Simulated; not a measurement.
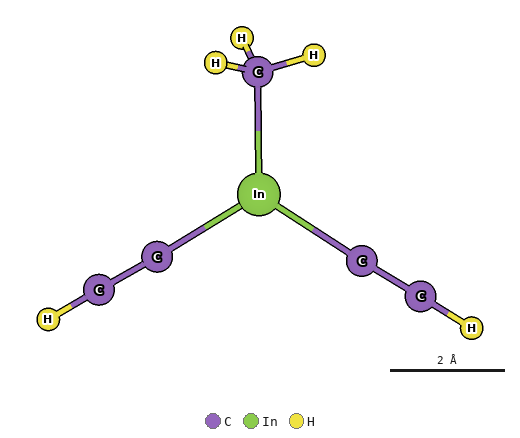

**Figure 1.** The structure as given in the input (ball-and-stick view, seen at a tilt). Sticks mark near contacts. Bond lengths as drawn: C–C 1.21 Å, C–H 1.06 to 1.09 Å and C–In 2.15 to 2.22 Å.

**Geometry relaxation of C5H5In**

- system: C5H5In, SMILES C#[C][In]([CH3])[C]#C
- method: RKS PBE0-D4/def2-TZVP

The geometry: GFN2-xTB start. Figures and captions count atoms from 1; the log counts them from 0 in places.

The program's output
```
Functional definition: PBE0
  name "PBE0"
  cite "Adamo & Barone, J. Chem. Phys. 110, 6158 (1999) doi:10.1063/1.478522"
  cite "Perdew, Burke & Ernzerhof, Phys. Rev. Lett. 77, 3865 (1996) doi:10.1103/PhysRevLett.77.3865"
  parent pbe
  parameter a = 0.25
  parameter kappa = 0.804
  parameter beta = 0.06672455060314922
  exchange = (1 - a)*pbe_x(kappa = kappa, mu = beta*pi^2/3) + a*exact_x
  correlation = pbe_c(beta = beta)
1601 factors; their error is unknown
mean field evaluation 1: about -10415.3356 eV, gradient 8.2e1 eV
mean field evaluation 2: about -10404.3953 eV, gradient 9.9e1 eV
mean field evaluation 4: about -10430.9828 eV, gradient 1.4e1 eV
mean field evaluation 8: about -10431.4416 eV, gradient 2.2e-1 eV
mean field evaluation 16: about -10431.4877 eV, gradient 3.0e-4 eV
mean field -10431.48774969 eV, -383.3501040848 hartree, gradient 4.4e-5 eV, S^2 0.000000; 0 other end points of the search recorded, 0 dependent functions left out
the calculation of the forces begins
reference -10431.48779015 eV, -383.3501055716 hartree; 28, 28 occupied and 207, 207 virtual orbitals, 1601 factors
relax step   1: F+E_penalty+E_count = -10431.67451423 eV  Δ(F+E_penalty+E_count) = +0.000e0 eV  max|allowed force component| = 1.032e0 eV/Å  Δτ_max = 0.0000 Å  (30 SCF iters, accepted)
these checks for a lower state are left out or cut short: starts, cluster_reference, orbital_swaps, neighbouring_geometries, increment
1601 factors; their error is unknown
mean field -10431.57288886 eV, -383.3532328915 hartree, gradient 2.1e-5 eV, S^2 0.000000; 0 other end points of the search recorded, 0 dependent functions left out
the calculation of the forces begins
reference -10431.57292914 eV, -383.3532343716 hartree; 28, 28 occupied and 207, 207 virtual orbitals, 1601 factors
relax step   2: F+E_penalty+E_count = -10431.76646119 eV  Δ(F+E_penalty+E_count) = -9.195e-2 eV  max|allowed force component| = 2.700e-1 eV/Å  Δτ_max = 0.1234 Å  (32 SCF iters, accepted)
these checks for a lower state are left out or cut short: starts, cluster_reference, orbital_swaps, neighbouring_geometries, increment
1601 factors; their error is unknown
mean field evaluation 32: about -10431.5910 eV, gradient 1.3e-5 eV
mean field -10431.59101115 eV, -383.3538988735 hartree, gradient 1.3e-5 eV, S^2 0.000000; 0 other end points of the search recorded, 0 dependent functions left out
the calculation of the forces begins
reference -10431.59105146 eV, -383.3539003548 hartree; 28, 28 occupied and 207, 207 virtual orbitals, 1601 factors
relax step   3: F+E_penalty+E_count = -10431.78288386 eV  Δ(F+E_penalty+E_count) = -1.642e-2 eV  max|allowed force component| = 3.311e-2 eV/Å  Δτ_max = 0.0385 Å  (34 SCF iters, accepted)
these checks for a lower state are left out or cut short: starts, cluster_reference, orbital_swaps, neighbouring_geometries, increment
1601 factors; their error is unknown
mean field -10431.59123184 eV, -383.3539069836 hartree, gradient 1.2e-5 eV, S^2 0.000000; 0 other end points of the search recorded, 0 dependent functions left out
the calculation of the forces begins
reference -10431.59127214 eV, -383.3539084648 hartree; 28, 28 occupied and 207, 207 virtual orbitals, 1601 factors
relax step   4: F+E_penalty+E_count = -10431.78301082 eV  Δ(F+E_penalty+E_count) = -1.270e-4 eV  max|allowed force component| = 1.103e-2 eV/Å  Δτ_max = 0.0075 Å  (35 SCF iters, accepted)
these checks for a lower state are left out or cut short: starts, cluster_reference, orbital_swaps, neighbouring_geometries, increment
1601 factors; their error is unknown
mean field -10431.59128087 eV, -383.3539087854 hartree, gradient 1.2e-5 eV, S^2 0.000000; 0 other end points of the search recorded, 0 dependent functions left out
the calculation of the forces begins
reference -10431.59132117 eV, -383.3539102666 hartree; 28, 28 occupied and 207, 207 virtual orbitals, 1601 factors
relax step   5: F+E_penalty+E_count = -10431.78307700 eV  Δ(F+E_penalty+E_count) = -6.619e-5 eV  max|allowed force component| = 1.089e-3 eV/Å  Δτ_max = 0.0082 Å  (35 SCF iters, accepted)
1601 factors; their error is unknown
mean field evaluation 64: about -10431.5910 eV, gradient 4.7e-1 eV
```

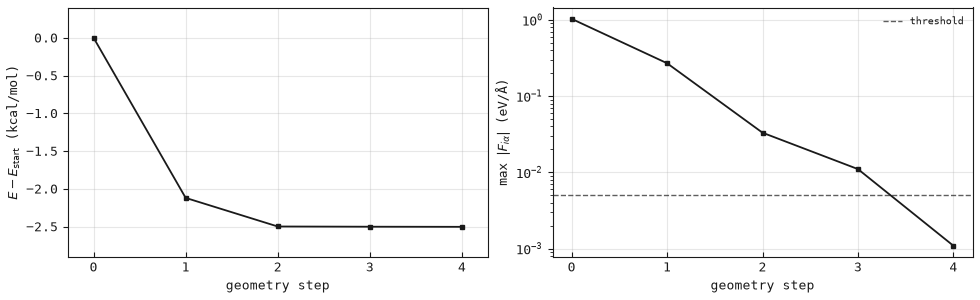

**Figure 2.** Progress of the relaxation, step by step (the first geometry is step 0 here and step 1 in the log).

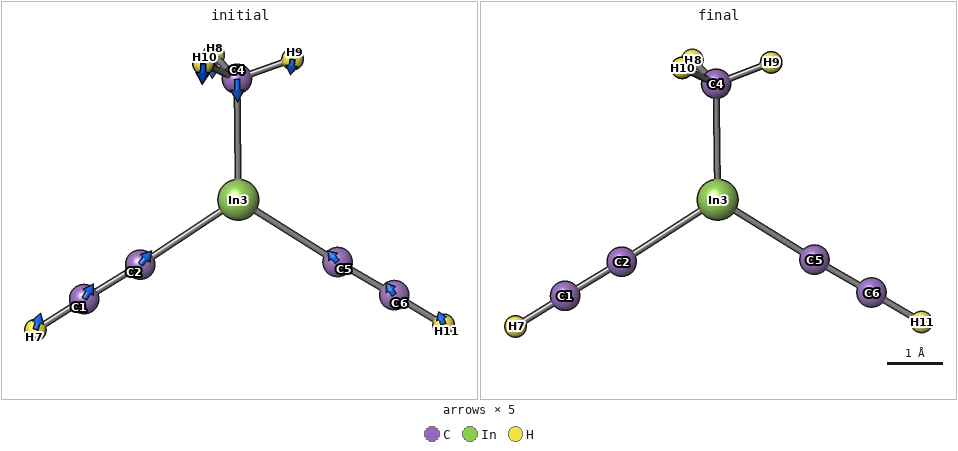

**Figure 3.** Before (left) and after (right) the relaxation, at one scale (ball-and-stick view, seen on its broad side). The blue arrows give the displacements, magnified 5 times. After 4 geometry steps the energy has fallen by 2.50 kcal/mol. The largest force component goes from 1 to 0.0011 eV/Å. The atom that moves furthest after the best rigid fit is H8 (0.091 Å). Largest moves by element: H 0.091 Å, C 0.089 Å, In 0.007 Å. Among the contacts that change: In3–C4 2.222 → 2.132 Å, C2–In3 2.153 → 2.092 Å, C1–H7 1.057 → 1.066 Å, C1–C2 1.205 → 1.210 Å. (Atoms are counted from 1 in the order of the input.)

```
mean field -10431.59128087 eV, -383.3539087854 hartree, gradient 1.2e-5 eV, S^2 0.000000; 1 other end points of the search recorded, 0 dependent functions left out
the calculation of the forces begins
reference -10431.59132117 eV, -383.3539102666 hartree; 28, 28 occupied and 207, 207 virtual orbitals, 1601 factors
Total energy: -10431.78311731 eV, -383.3609586446 hartree
Atom 0 at     2.774629    -0.418036    -1.666768 Å, force     0.000199    -0.000100    -0.000555 eV/Å
Atom 1 at     1.743559    -0.261028    -1.054084 Å, force     0.001023    -0.000308     0.001089 eV/Å
Atom 2 at    -0.009037    -0.001840     0.058730 Å, force    -0.000342     0.000373     0.000262 eV/Å
Atom 3 at    -0.053935    -0.262713     2.173870 Å, force     0.000320     0.000126    -0.000851 eV/Å
Atom 4 at    -1.701407     0.523192    -1.052280 Å, force    -0.000310    -0.000099    -0.000052 eV/Å
Atom 5 at    -2.700277     0.827377    -1.662859 Å, force    -0.000853     0.000044    -0.000738 eV/Å
Atom 6 at     3.678922    -0.554401    -2.215465 Å, force    -0.000355    -0.000053     0.001004 eV/Å
Atom 7 at     0.108151    -1.315505     2.411947 Å, force     0.000028     0.000004    -0.000311 eV/Å
Atom 8 at    -1.012994     0.052473     2.582071 Å, force     0.000460    -0.000318    -0.000063 eV/Å
Atom 9 at     0.748103     0.315146     2.634672 Å, force     0.000175     0.000091    -0.000269 eV/Å
Atom 10 at    -3.575704     1.095344    -2.209834 Å, force    -0.000345     0.000241     0.000485 eV/Å
Dipole moment:    -0.004864    -0.027304     0.214478 e Å
```

Trajectory as extended XYZ (Å, eV, eV/Å), 5 frames, from step=1 to step=5
```
11
Properties=species:S:1:pos:R:3:forces:R:3 step=1 energy=-10431.67451
C     2.8118   -0.4188   -1.7252    0.0166   0.0025  -0.0182
C     1.7881   -0.2657   -1.1075   -1.0322   0.1450   0.6884
In   -0.0039   -0.0067    0.0572    0.0075  -0.0172   0.0773
C    -0.0553   -0.2769    2.2617   -0.0433   0.1600  -0.8915
C    -1.7380    0.5374   -1.0968    1.0070  -0.3232   0.6857
C    -2.7303    0.8396   -1.7108   -0.0076   0.0127  -0.0082
H     3.7022   -0.5481   -2.2796    0.3286  -0.0511  -0.1994
H     0.0979   -1.3285    2.5015    0.0155  -0.0354  -0.0503
H    -1.0222    0.0493    2.6428    0.0103  -0.0030  -0.0357
H     0.7417    0.3103    2.7164    0.0285   0.0127  -0.0405
H    -3.5920    1.1082   -2.2598   -0.3310   0.0969  -0.2075
11
Properties=species:S:1:pos:R:3:forces:R:3 step=2 energy=-10431.76646
C     2.7548   -0.4151   -1.6576   -0.0647   0.0147   0.0280
C     1.7286   -0.2609   -1.0362    0.2026  -0.0377  -0.1119
In   -0.0050   -0.0083    0.0806   -0.0127   0.0556  -0.2700
C    -0.0582   -0.2599    2.1633   -0.0337   0.0038   0.1990
C    -1.6819    0.5158   -1.0274   -0.1990   0.0530  -0.1381
C    -2.6760    0.8184   -1.6463    0.0603  -0.0078   0.0309
H     3.6508   -0.5462   -2.2171    0.0722  -0.0134  -0.0371
H     0.1035   -1.3165    2.3789    0.0119   0.0076   0.1436
H    -1.0215    0.0598    2.5578    0.0478  -0.0372   0.0741
H     0.7479    0.3249    2.6058   -0.0107  -0.0558   0.1203
H    -3.5430    1.0881   -2.2018   -0.0739   0.0173  -0.0389
11
Properties=species:S:1:pos:R:3:forces:R:3 step=3 energy=-10431.78288
C     2.7695   -0.4169   -1.6704   -0.0292   0.0094   0.0059
C     1.7410   -0.2608   -1.0531    0.0225  -0.0055  -0.0034
In   -0.0074   -0.0028    0.0648   -0.0045   0.0005  -0.0132
C    -0.0536   -0.2639    2.1789   -0.0140   0.0132  -0.0234
C    -1.6976    0.5228   -1.0495   -0.0145  -0.0012  -0.0008
C    -2.6943    0.8250   -1.6647    0.0331   0.0000   0.0132
H     3.6690   -0.5500   -2.2265    0.0241  -0.0067  -0.0071
H     0.1059   -1.3164    2.4173    0.0042  -0.0126   0.0086
H    -1.0142    0.0536    2.5803   -0.0077  -0.0016   0.0204
H     0.7467    0.3150    2.6403    0.0110   0.0022   0.0102
H    -3.5650    1.0943   -2.2173   -0.0250   0.0024  -0.0103
11
Properties=species:S:1:pos:R:3:forces:R:3 step=4 energy=-10431.78301
C     2.7733   -0.4180   -1.6685   -0.0085   0.0056  -0.0054
C     1.7435   -0.2612   -1.0537    0.0008  -0.0027   0.0072
In   -0.0081   -0.0023    0.0611   -0.0081   0.0041   0.0011
C    -0.0551   -0.2627    2.1766    0.0022   0.0027  -0.0110
C    -1.7003    0.5235   -1.0505    0.0002  -0.0048  -0.0004
C    -2.6981    0.8259   -1.6638    0.0077   0.0064  -0.0019
H     3.6748   -0.5522   -2.2222    0.0054  -0.0034   0.0036
H     0.1068   -1.3155    2.4133    0.0031  -0.0063   0.0060
H    -1.0136    0.0524    2.5861   -0.0021   0.0010  -0.0066
H     0.7473    0.3150    2.6365    0.0055   0.0000   0.0058
H    -3.5705    1.0950   -2.2148   -0.0062  -0.0027   0.0017
11
Properties=species:S:1:pos:R:3:forces:R:3 step=5 energy=-10431.78308
C     2.7746   -0.4180   -1.6668    0.0002  -0.0001  -0.0006
C     1.7436   -0.2610   -1.0541    0.0010  -0.0003   0.0011
In   -0.0090   -0.0018    0.0587   -0.0003   0.0004   0.0003
C    -0.0539   -0.2627    2.1739    0.0003   0.0001  -0.0009
C    -1.7014    0.5232   -1.0523   -0.0003  -0.0001  -0.0001
C    -2.7003    0.8274   -1.6629   -0.0009   0.0000  -0.0007
H     3.6789   -0.5544   -2.2155   -0.0004  -0.0001   0.0010
H     0.1082   -1.3155    2.4119    0.0000   0.0000  -0.0003
H    -1.0130    0.0525    2.5821    0.0005  -0.0003  -0.0001
H     0.7481    0.3151    2.6347    0.0002   0.0001  -0.0003
H    -3.5757    1.0953   -2.2098   -0.0003   0.0002   0.0005
```

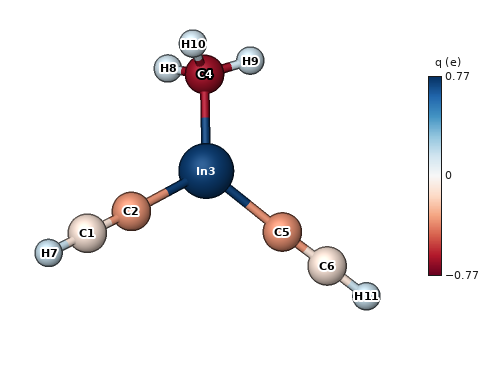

**Figure 4.** Mulliken charges, as the colour of each atom (ball-and-stick view, seen at a tilt; atoms are numbered from 1 in the order of the input; Mulliken charges depend strongly on the basis). By element: C −0.65 to −0.10, In +0.73 and H +0.15 to +0.18 e.

This output came from the following input.

The input
```yaml
crystal:
  periodic: [false, false, false]
  atoms:
    - {symbol: C, position_ang: [2.811820, -0.418760, -1.725230]}
    - {symbol: C, position_ang: [1.788100, -0.265680, -1.107490]}
    - {symbol: In, position_ang: [-0.003850, -0.006750, 0.057190]}
    - {symbol: C, position_ang: [-0.055340, -0.276940, 2.261720]}
    - {symbol: C, position_ang: [-1.738020, 0.537440, -1.096800]}
    - {symbol: C, position_ang: [-2.730290, 0.839550, -1.710820]}
    - {symbol: H, position_ang: [3.702250, -0.548090, -2.279560]}
    - {symbol: H, position_ang: [0.097950, -1.328520, 2.501510]}
    - {symbol: H, position_ang: [-1.022220, 0.049320, 2.642830]}
    - {symbol: H, position_ang: [0.741650, 0.310270, 2.716430]}
    - {symbol: H, position_ang: [-3.592040, 1.108170, -2.259780]}
basis:
  gaussian: {orbitals: def2-TZVP}
hamiltonian: {xc: pbe0, dispersion: d4}
relax: {f_tol: 0.005, max_steps: 150}
```

Launched with:
```bash
dft run in.yaml --threads 4 --pin off --events-out ev --progress --plain --max-ram 10444MiB
```

Summary

```json
{"quantity": "outcome", "value": "converged"}
{"quantity": "total energy", "value": "−10431.7831 eV"}
{"quantity": "mean-field energy", "value": "−10431.5913 eV"}
{"quantity": "dispersion energy", "value": "−0.1918 eV"}
{"quantity": "SCF solution under orbital rotations", "value": "stable"}
{"quantity": "largest force (length of the vector) at the end", "value": "0.002 eV/Å"}
{"quantity": "dipole moment", "value": "1.04 D"}
{"quantity": "hardware", "value": "4 threads of AMD EPYC, 23 GiB of memory available, shared host"}
{"quantity": "wall time", "value": "24 s (CPU time 87 s)"}
{"quantity": "peak memory", "value": "0.72 GiB"}
```
